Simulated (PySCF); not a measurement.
**revPBE/def2-TZVP run of CH6Si (methylsilane)**

Wanted: a single-point energy of CH6Si (methylsilane). Input form: a Python script.

The calculation is run with PySCF 2.14.0.

1 further run of the same task is left out (set aside as unsound or not needed).

**Experimental background.**

From NIST CCCBDB, for the gas: dipole moment 0.74 D.

The results are compared with them further down.

### 1 The molecule

CH6Si has 8 atoms, charge 0, and is taken as a singlet. SMILES: `C[SiH3]`. Geometry: relaxed at PBE0-D4/def2-TZVP.

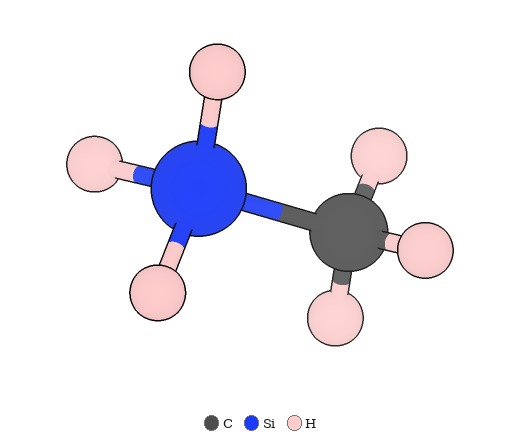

Viewed from a chosen angle; carbon dark grey, silicon blue, hydrogen pink.

### 2 A single-point energy at revPBE/def2-TZVP

Contents of calc.py:

```python
from pyscf import gto, dft

molecule = gto.M(
    atom=[
    ('C', (-0.181500, 0.239740, -0.940300)),
    ('Si', (0.162420, -0.214550, 0.841500)),
    ('H', (-1.240470, 0.112510, -1.175580)),
    ('H', (0.395470, -0.391420, -1.619800)),
    ('H', (0.086600, 1.280720, -1.133860)),
    ('H', (-0.624960, 0.646220, 1.765390)),
    ('H', (1.605560, -0.040010, 1.159870)),
    ('H', (-0.203110, -1.633210, 1.102780)),
],
    charge=0,
    spin=0,
    max_memory=1860,
    verbose=3,
    basis='def2-tzvp',
)

myscf = dft.RKS(molecule, xc='revpbe')
myscf.conv_tol = 1e-10
myscf.grids.level = 5
myscf.kernel()
if not myscf.converged:
    myscf = myscf.newton().run(myscf.mo_coeff, myscf.mo_occ)

energy = myscf.e_tot
print(f'total energy: {energy:.8f} hartree')
```

On the command line:

```console
$ OMP_NUM_THREADS=1 python calc.py
```

Log:

```text
converged SCF energy = -331.154005780417
total energy: -331.15400578 hartree
```

It took 14 s on 1 thread of Arm Neoverse V2, shared host; peak memory 0.52 GiB.

### 3 Outcome

Level: revPBE/def2-TZVP.

| quantity | value |
| --- | --- |
| total energy | -331.15401 Eh |
| dipole moment | 0.86 D |
| HOMO energy | -7.87 eV |
| LUMO energy | -0.01 eV |
| HOMO–LUMO gap | 7.85 eV |

In words: Mulliken charges run from -0.44 on C1 to +0.17 on Si2; they depend strongly on the basis. Experiment gives 0.74 D for the dipole moment (NIST CCCBDB), so the computed value is 0.12 D (17 %) too high.
